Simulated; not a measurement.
# BaTe: Seebeck coefficient, conductivity and power factor with electrons

BaTe, cubic, space group Pm3̄m (No. 221), with a = 4.124 Å, at 300 K. Bands from Quantum ESPRESSO (LDA, 16 × 16 × 16 k-points) were interpolated to a fine mesh. The curves assume rigid bands and one relaxation time τ for all carriers. The cell was relaxed with the same functional.

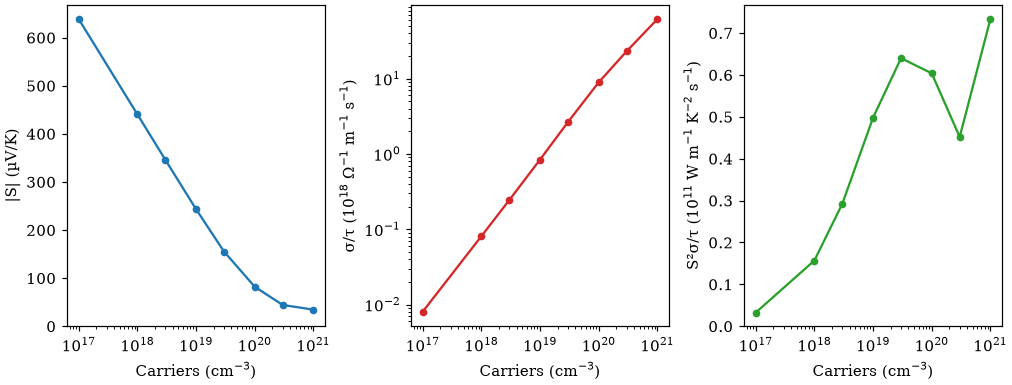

More electrons conduct better but lower |S|; S²σ weighs the two. Here S²σ/τ still rises at 10²¹ cm⁻³, the heaviest doping shown, where |S| is 35 µV/K. To turn this into a power factor one needs τ, which these bands don't give: with τ = 10 fs it would be 7.3 µW cm⁻¹ K⁻². Whether the crystal can be doped that far is another question. The runs have no spin–orbit coupling. BaTe normally takes another structure (Fm3̄m).

Unless a measurement is named, the values are calculated.

Measured cost of this study's runs, whether or not they are used above (Quantum ESPRESSO's pw.x, LDA, BaTe, 2 atoms, cutoff 40 Ry), all on 4 MPI ranks of Arm Neoverse V2, shared host:

| run | k-mesh | dense mesh | runs | wall time |
| --- | --- | --- | --- | --- |
| SCF | 4×4×4 | – | 1 | 3.7 s |
| cell relaxation | 6×6×6 | – | 1 | 34 s |
| SCF | 6×6×6 | – | 1 | 5 s |
| states at fixed density | 16×16×16 | 16×16×16 | 1 | 14 s |
| bands at fixed density | – | – | 2 | 4.7 to 18 s each |

Each time is that of one step. Some steps read the files of earlier runs, which need not all be listed here.

[This study's Quantum ESPRESSO runs used version 7.5.]
